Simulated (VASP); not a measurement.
# Mesh, vacuum, cutoff and functional for a few sheets of PtSe2, part 3 of 5

How far does the level below the vacuum of a few sheets of PtSe2 depend on the numerical settings, and how far on the functional?

VASP 6.6.1, plane waves and PAW; the level of theory is named at each step.

So far, highest filled level below the vacuum (eV): step 2 (the base run) 4.89; step 3 (another mesh, mesh points along a 3, k-mesh 3×3×1) 5.07.

**7. Another vacuum, vacuum width 5**

Level of this step: PBEsol; plane waves and PAW (Se, Pt) (VASP).

Too little vacuum lets the faces of neighbouring images overlap, and too much only costs plane waves.

The input, INCAR:

```
SYSTEM = PtSe2
PREC = Normal
ENCUT = 350
EDIFF = 1E-06
NELM = 120
ISMEAR = 0
SIGMA = 0.05
LREAL = .FALSE.
ALGO = Normal
GGA = PS
NBANDS = 28
LASPH = .TRUE.
LORBIT = 11
LWAVE = .FALSE.
LCHARG = .FALSE.
KPAR = 4
IDIPOL = 3
LDIPOL = .TRUE.
DIPOL = 0.5 0.5 0.5
LVHAR = .TRUE.
LVACPOTAV = .TRUE.
```

The input, POSCAR:

```
PtSe2
1.0
    3.7240000000      0.0000000000      0.0000000000
   -1.8620000000      3.2250786040      0.0000000000
    0.0000000000      0.0000000000     12.5929999968
Se Pt
4 2
Direct
    0.3333333330      0.6666666670      0.8014770110
    0.6666666670      0.3333333330      0.6004923364
    0.3333333330      0.6666666670      0.3995076636
    0.6666666670      0.3333333330      0.1985229890
    0.0000000000      0.0000000000      0.7009846746
    0.0000000000      0.0000000000      0.2990153254
```

The input, KPOINTS:

```
Automatic mesh
0
Gamma
9 9 1
0 0 0
```

PAW data sets: Se and Pt (PBE family, release 64).

The run is started by

```sh
$ mpirun -np 4 vasp_std
```

Output:

```text
[... set-up lines as in an earlier step ...]
 entering main loop
       N       E                     dE             d eps       ncg     rms          rms(c)
DAV:   1     0.219356971449E+03    0.21936E+03   -0.15816E+04   672   0.100E+03
DAV:   2    -0.187395987789E+02   -0.23810E+03   -0.23082E+03   844   0.221E+02
DAV:   3    -0.331332337230E+02   -0.14394E+02   -0.14084E+02   776   0.567E+01
DAV:   4    -0.334612089079E+02   -0.32798E+00   -0.32717E+00   868   0.895E+00
DAV:   5    -0.334670405840E+02   -0.58317E-02   -0.58300E-02   812   0.114E+00    0.188E+01
DAV:   6    -0.320641485329E+02    0.14029E+01   -0.10018E+01   736   0.247E+01    0.104E+01
DAV:   7    -0.317404479030E+02    0.32370E+00   -0.24997E+00   704   0.131E+01    0.465E+00
DAV:   8    -0.316633157500E+02    0.77132E-01   -0.19569E-01   752   0.312E+00    0.115E+00
DAV:   9    -0.316531615442E+02    0.10154E-01   -0.46611E-02   760   0.164E+00    0.272E-01
DAV:  10    -0.316536169644E+02   -0.45542E-03   -0.41448E-03   784   0.347E-01    0.199E-01
DAV:  11    -0.316538656488E+02   -0.24868E-03   -0.24702E-04   844   0.838E-02    0.653E-02
DAV:  12    -0.316538953178E+02   -0.29669E-04   -0.96258E-05   752   0.709E-02    0.128E-02
DAV:  13    -0.316539022236E+02   -0.69057E-05   -0.14292E-05   772   0.191E-02    0.107E-02
DAV:  14    -0.316539044378E+02   -0.22143E-05   -0.65512E-06   728   0.144E-02    0.314E-03
DAV:  15    -0.316539052679E+02   -0.83002E-06   -0.91835E-07   520   0.597E-03
 -----------------------------------------------------------------------------
|                                                                             |
|           W    W    AA    RRRRR   N    N  II  N    N   GGGG   !!!           |
|           W    W   A  A   R    R  NN   N  II  NN   N  G    G  !!!           |
|           W    W  A    A  R    R  N N  N  II  N N  N  G       !!!           |
|           W WW W  AAAAAA  RRRRR   N  N N  II  N  N N  G  GGG   !            |
|           WW  WW  A    A  R   R   N   NN  II  N   NN  G    G                |
|           W    W  A    A  R    R  N    N  II  N    N   GGGG   !!!           |
|                                                                             |
|     The minimum charge density times volume of the cell along the axis      |
|     of the dipole correction is larger 1E-1, which could mean that your     |
|     workfunction is not accurate as there is no field free region in        |
|     your cell. Please consider either increasing the size of your cell      |
|     along the dipole correction (vacuum dimension) or perhaps               |
|     increasing the precision of your calculation.                           |
|                                                                             |
 -----------------------------------------------------------------------------

 [... a notice as in an earlier step ...]

   1 F= -.31653905E+02 E0= -.31653905E+02  d E =-.255759E-09
 -----------------------------------------------------------------------------
|                                                                             |
|           W    W    AA    RRRRR   N    N  II  N    N   GGGG   !!!           |
|           W    W   A  A   R    R  NN   N  II  NN   N  G    G  !!!           |
|           W    W  A    A  R    R  N N  N  II  N N  N  G       !!!           |
|           W WW W  AAAAAA  RRRRR   N  N N  II  N  N N  G  GGG   !            |
|           WW  WW  A    A  R   R   N   NN  II  N   NN  G    G                |
|           W    W  A    A  R    R  N    N  II  N    N   GGGG   !!!           |
|                                                                             |
|     The minimum charge density times volume of the cell along the axis      |
|     of the dipole correction is larger 1E-1, which could mean that your     |
|     workfunction is not accurate as there is no field free region in        |
|     your cell. Please consider either increasing the size of your cell      |
|     along the dipole correction (vacuum dimension) or perhaps               |
|     increasing the precision of your calculation.                           |
|                                                                             |
 -----------------------------------------------------------------------------

 [... a notice as in an earlier step ...]
```

Wall time 8.2 s (4 MPI ranks of Intel Xeon Platinum 8259CL at 2.50GHz (Skylake/Cascade Lake), shared host); peak memory 0.62 GiB.

From OUTCAR (step 7):

```text
   ENCUT  =  350.0 eV  25.72 Ry    5.07 a.u.   5.68  5.68 19.21*2*pi/ulx,y,z

   NELECT =      44.0000    total number of electrons

 E-fermi :   4.2651

 k-point     1 :       0.0000    0.0000    0.0000
  band No.  band energies     occupation
    ...
     18       2.8924      2.00000
     19       2.8924      2.00000
     20       3.1233      2.00000
     21       3.1233      2.00000
     22       3.8110      2.00000
     23       5.9626      0.00000
     24       5.9626      0.00000
     25       6.3837      0.00000
     26       6.3837      0.00000
     27       7.7328      0.00000
    ...

  Total        0.8457312      0.8457312      0.9009236      0.0000000      0.0000000     -0.0000000
  in kB        8.9590872      8.9590872      9.5437568      0.0000000      0.0000000     -0.0000000
  external PRESSURE =       9.1539770 kB  Pullay stress =       0.0000000 kB

 POSITION                                       TOTAL-FORCE (eV/Angst)
 -----------------------------------------------------------------------------------
     -0.00000      2.15005     10.09300         0.000000      0.000000      0.326283
      1.86200      1.07503      7.56200        -0.000000      0.000000     -0.158081
     -0.00000      2.15005      5.03100         0.000000     -0.000000      0.158081
      1.86200      1.07503      2.50000        -0.000000     -0.000000     -0.326283
      0.00000      0.00000      8.82750        -0.000000      0.000000     -0.179680
      0.00000      0.00000      3.76550        -0.000000      0.000000      0.179680
 -----------------------------------------------------------------------------------
    total drift:                                0.000000     -0.000000      0.000000

  FREE ENERGIE OF THE ION-ELECTRON SYSTEM (eV)
  ---------------------------------------------------
  free  energy   TOTEN  =       -31.6539052679 eV

  energy  without entropy=      -31.6539052676  energy(sigma->0) =      -31.65390527

[... 3 parts as in an earlier step ...]

[... 14 further parts left out ...]
```

This step gave:

* electronic cycles: 15
* Fermi energy: 4.265 eV
* gap on the k-mesh: 0.4076 eV
* least direct gap on the k-mesh: 0.8316 eV

Force by atom:

```tsv
atom	x (eV/Å)	y (eV/Å)	z (eV/Å)	size
Se1	0.000	0.000	0.326	0.326
Se2	0.000	0.000	-0.158	0.158
Se3	0.000	0.000	0.158	0.158
Se4	0.000	0.000	-0.326	0.326
Pt5	0.000	0.000	-0.180	0.180
Pt6	0.000	0.000	0.180	0.180
```

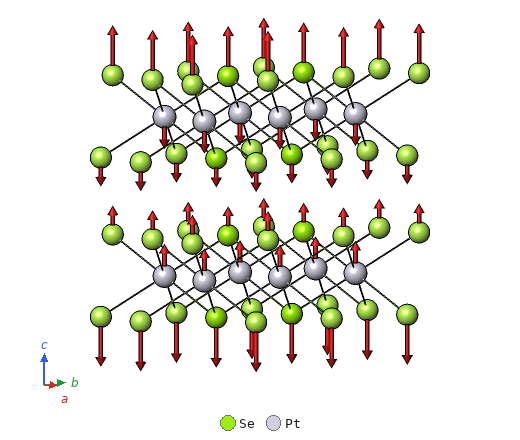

Force as arrows, the longest 0.326 eV/Å. 1×2×1 cells are drawn. Some periodic images of atoms are drawn too.

The program found no flat vacuum in this gap and printed no vacuum level, so no level below the vacuum can be given.

**8. Another vacuum, vacuum width 8**

INCAR is that of step 7.

The input, POSCAR:

```
PtSe2
1.0
    3.7240000000      0.0000000000      0.0000000000
   -1.8620000000      3.2250786040      0.0000000000
    0.0000000000      0.0000000000     15.5929999968
Se Pt
4 2
Direct
    0.3333333330      0.6666666670      0.7434746360
    0.6666666670      0.3333333330      0.5811582115
    0.3333333330      0.6666666670      0.4188417885
    0.6666666670      0.3333333330      0.2565253640
    0.0000000000      0.0000000000      0.6623164245
    0.0000000000      0.0000000000      0.3376835755
```

KPOINTS is that of step 7.

The run is started by

```sh
$ mpirun -np 4 vasp_std
```

Output:

```text
[... set-up lines as in an earlier step ...]
 entering main loop
       N       E                     dE             d eps       ncg     rms          rms(c)
DAV:   1     0.235727514578E+03    0.23573E+03   -0.15293E+04   672   0.976E+02
DAV:   2    -0.154394468848E+02   -0.25117E+03   -0.24346E+03   860   0.216E+02
DAV:   3    -0.330393082565E+02   -0.17600E+02   -0.17228E+02   812   0.612E+01
DAV:   4    -0.334547395686E+02   -0.41543E+00   -0.41329E+00   836   0.979E+00
[...]
DAV:  13    -0.316489731194E+02    0.13133E-04   -0.64011E-05   792   0.447E-02    0.386E-02
DAV:  14    -0.316489598187E+02    0.13301E-04   -0.69817E-05   748   0.312E-02    0.120E-02
DAV:  15    -0.316489596337E+02    0.18496E-06   -0.33031E-06   688   0.101E-02
 [... a notice as in an earlier step ...]

   1 F= -.31648960E+02 E0= -.31648960E+02  d E =-.697596E-09
 [... a notice as in an earlier step ...]
```

Run time: 9.4 s. Hardware: 4 MPI ranks; peak memory 0.67 GiB.

From OUTCAR (step 8):

```text
  Total        0.8282244      0.8282244      0.9028465     -0.0000000      0.0000000     -0.0000000
  in kB        7.0856380      7.0856380      7.7240459     -0.0000000      0.0000000     -0.0000000
  external PRESSURE =       7.2984407 kB  Pullay stress =       0.0000000 kB

 POSITION                                       TOTAL-FORCE (eV/Angst)
 -----------------------------------------------------------------------------------
     -0.00000      2.15005     11.59300         0.000000     -0.000000      0.314303
      1.86200      1.07503      9.06200         0.000000     -0.000000     -0.155199
     -0.00000      2.15005      6.53100         0.000000      0.000000      0.155199
      1.86200      1.07503      4.00000        -0.000000      0.000000     -0.314303
      0.00000      0.00000     10.32750         0.000000     -0.000000     -0.181796
      0.00000      0.00000      5.26550        -0.000000      0.000000      0.181796
 -----------------------------------------------------------------------------------
    total drift:                               -0.000000      0.000000      0.000000

  FREE ENERGIE OF THE ION-ELECTRON SYSTEM (eV)
  ---------------------------------------------------
  free  energy   TOTEN  =       -31.6489596337 eV

  energy  without entropy=      -31.6489596330  energy(sigma->0) =      -31.64895963

[... 1 part as in an earlier step ...]

[... 2 further parts left out ...]
[key lines of the parts left out:]
E-fermi :   2.5229
```

The program found no flat vacuum in this gap and printed no vacuum level, so no level below the vacuum can be given.

**9. Another vacuum, vacuum width 24**

INCAR is that of step 8.

The input, POSCAR:

```
PtSe2
1.0
    3.7240000000      0.0000000000      0.0000000000
   -1.8620000000      3.2250786040      0.0000000000
    0.0000000000      0.0000000000     31.5929999968
Se Pt
4 2
Direct
    0.3333333330      0.6666666670      0.6201690247
    0.6666666670      0.3333333330      0.5400563413
    0.3333333330      0.6666666670      0.4599436587
    0.6666666670      0.3333333330      0.3798309753
    0.0000000000      0.0000000000      0.5801126834
    0.0000000000      0.0000000000      0.4198873166
```

KPOINTS is that of step 8.

The run is started by

```sh
$ mpirun -np 4 vasp_std
```

Output:

```text
[... set-up lines as in an earlier step ...]
 entering main loop
       N       E                     dE             d eps       ncg     rms          rms(c)
DAV:   1     0.311371181308E+03    0.31137E+03   -0.13112E+04   672   0.886E+02
DAV:   2    -0.995532891620E-01   -0.31147E+03   -0.30269E+03  1020   0.204E+02
DAV:   3    -0.326852380320E+02   -0.32586E+02   -0.32026E+02   836   0.749E+01
DAV:   4    -0.334501198590E+02   -0.76488E+00   -0.75824E+00   836   0.124E+01
[...]
DAV:  24    -0.316519310266E+02   -0.16713E-05   -0.99585E-08   464   0.130E-03    0.116E-03
DAV:  25    -0.316519323415E+02   -0.13149E-05   -0.58568E-08   436   0.104E-03    0.599E-04
DAV:  26    -0.316519327625E+02   -0.42105E-06   -0.16249E-08   416   0.526E-04
 [... a notice as in an earlier step ...]

   1 F= -.31651933E+02 E0= -.31651933E+02  d E =-.732262E-09
```

Run time: 26 s. Hardware: 4 MPI ranks; peak memory 0.99 GiB.

Parts of OUTCAR (step 9):

```text
  Total        0.8516361      0.8516361      0.9150010      0.0000000      0.0000000      0.0000000
  in kB        3.5960340      3.5960340      3.8635925      0.0000000      0.0000000      0.0000000
  external PRESSURE =       3.6852202 kB  Pullay stress =       0.0000000 kB

 POSITION                                       TOTAL-FORCE (eV/Angst)
 -----------------------------------------------------------------------------------
     -0.00000      2.15005     19.59300         0.000000      0.000000      0.313757
      1.86200      1.07503     17.06200        -0.000000      0.000000     -0.155310
     -0.00000      2.15005     14.53100         0.000000      0.000000      0.155310
      1.86200      1.07503     12.00000        -0.000000      0.000000     -0.313757
      0.00000      0.00000     18.32750         0.000000     -0.000000     -0.180564
      0.00000      0.00000     13.26550         0.000000      0.000000      0.180564
 -----------------------------------------------------------------------------------
    total drift:                                0.000000      0.000000     -0.000000

  FREE ENERGIE OF THE ION-ELECTRON SYSTEM (eV)
  ---------------------------------------------------
  free  energy   TOTEN  =       -31.6519327625 eV

  energy  without entropy=      -31.6519327618  energy(sigma->0) =      -31.65193276

[... 1 part as in an earlier step ...]

[... 2 further parts left out ...]
[key lines of the parts left out:]
E-fermi :  -1.1298
```

Against the base run its depth below the vacuum changes by +0.00 eV and the energy by -0.2 meV an atom.

**10. Comparing the runs**

Times are for 4 MPI ranks of Intel Xeon Platinum 8259CL at 2.50GHz (Skylake/Cascade Lake), shared host. The series side by side:

```tsv
no.	vacuum width	electronic cycles	free energy (TOTEN) (eV)	pressure (GPa)	VBM (eV)	CBM (eV)	time	memory (GiB)
1	5	15	-31.65	0.9154	4.061	4.469	8.2 s	0.62
2	8	15	-31.65	0.7298	2.325	2.720	9.4 s	0.67
3	24	26	-31.65	0.3685	-1.327	-0.9326	26 s	0.99
```

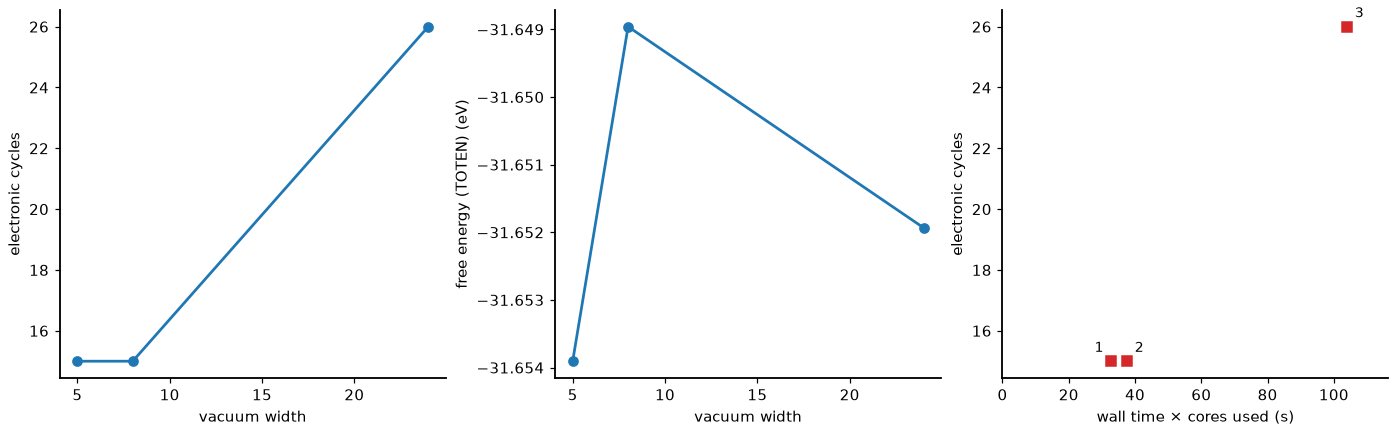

The series as plots; the last panel sets the first result against cost, with the runs numbered as in the table.

**11. A lower cutoff, ENCUT 210**

A lower cutoff is cheaper, and the test is whether a potential difference survives it better than the total energy.

INCAR: that of step 9 with these lines changed.

```diff
@@ -2,3 +2,3 @@
 PREC = Normal
-ENCUT = 350
+ENCUT = 210
 EDIFF = 1E-06
```

The input, POSCAR:

```
PtSe2
1.0
    3.7240000000      0.0000000000      0.0000000000
   -1.8620000000      3.2250786040      0.0000000000
    0.0000000000      0.0000000000     22.5930000000
Se Pt
4 2
Direct
    0.3333333330      0.6666666670      0.6680387730
    0.6666666670      0.3333333330      0.5560129240
    0.3333333330      0.6666666670      0.4439870760
    0.6666666670      0.3333333330      0.3319612270
    0.0000000000      0.0000000000      0.6120258490
    0.0000000000      0.0000000000      0.3879741510
```

KPOINTS is that of step 9.

The run is started by

```sh
$ mpirun -np 4 vasp_std
```

Output:

```text
[... set-up lines as in an earlier step ...]
 entering main loop
       N       E                     dE             d eps       ncg     rms          rms(c)
DAV:   1     0.211162666894E+03    0.21116E+03   -0.11186E+04   728   0.624E+02
DAV:   2    -0.147291043063E+02   -0.22589E+03   -0.21989E+03   948   0.177E+02
DAV:   3    -0.330377659418E+02   -0.18309E+02   -0.18002E+02   784   0.573E+01
DAV:   4    -0.334727547388E+02   -0.43499E+00   -0.43384E+00   880   0.907E+00
[...]
DAV:  18    -0.316027022286E+02   -0.43571E-05   -0.92385E-07   560   0.433E-03    0.843E-03
DAV:  19    -0.316027045579E+02   -0.23293E-05   -0.42664E-06   752   0.837E-03    0.879E-03
DAV:  20    -0.316027051527E+02   -0.59488E-06   -0.48090E-07   436   0.305E-03
 [... a notice as in an earlier step ...]

   1 F= -.31602705E+02 E0= -.31602705E+02  d E =-.122773E-08
 [... a notice as in an earlier step ...]
```

It took 13 s on 4 MPI ranks; peak memory 0.57 GiB.

Parts of OUTCAR (step 11):

```text
  Total       -2.6839689     -2.6839689     -2.3720113      0.0000000      0.0000000      0.0000000
  in kB      -15.8476246    -15.8476246    -14.0056558      0.0000000      0.0000000      0.0000000
  external PRESSURE =     -15.2336350 kB  Pullay stress =       0.0000000 kB

 POSITION                                       TOTAL-FORCE (eV/Angst)
 -----------------------------------------------------------------------------------
     -0.00000      2.15005     15.09300        -0.000000     -0.000000      0.305039
      1.86200      1.07503     12.56200        -0.000000     -0.000000     -0.146719
     -0.00000      2.15005     10.03100        -0.000000      0.000000      0.146719
      1.86200      1.07503      7.50000         0.000000      0.000000     -0.305039
      0.00000      0.00000     13.82750         0.000000      0.000000     -0.180467
      0.00000      0.00000      8.76550        -0.000000      0.000000      0.180467
 -----------------------------------------------------------------------------------
    total drift:                                0.000000      0.000000     -0.000000

  FREE ENERGIE OF THE ION-ELECTRON SYSTEM (eV)
  ---------------------------------------------------
  free  energy   TOTEN  =       -31.6027051527 eV

  energy  without entropy=      -31.6027051515  energy(sigma->0) =      -31.60270515

[... 1 part as in an earlier step ...]

[... 2 further parts left out ...]
[key lines of the parts left out:]
E-fermi :   0.2850
```

Numbers from this step:

| Quantity | Value |
| --- | --- |
| electronic cycles | 20 |
| free energy (TOTEN) | -31.60 eV |
| Fermi energy | 0.285 eV |
| ionisation potentials of the upper and lower face | 4.892, 4.893 eV |
| electron affinities of the upper and lower face | 4.504, 4.505 eV |
| highest filled level below the vacuum | 4.892 eV |
| gap on the k-mesh | 0.3878 eV |
| least direct gap on the k-mesh | 0.8576 eV |

Against the base run its depth below the vacuum changes by +0.01 eV and the energy by +8.0 meV an atom. The program printed no vacuum level, so the number is read from the planar average a third of the way across the gap.

(Continued in part 4 of 5.)

[Lines on the potential files, build, host, timing and source positions are cut from VASP's logs without a mark.]

[Logs are printed without paths, hosts, clocks, repeated set-up lines and the standing remarks that a program may print on its own settings, such as how far it seeks lower states.]

[Hosts, paths, dates, database ids (printed as entryN), source tags and the programs' standing remarks are cut or masked in the printed files.]

[Runs that stopped without an error message from VASP are left out.]

[In band tables of VASP the shares of atoms and orbitals are scaled to a sum of 1 inside the atoms' spheres.]
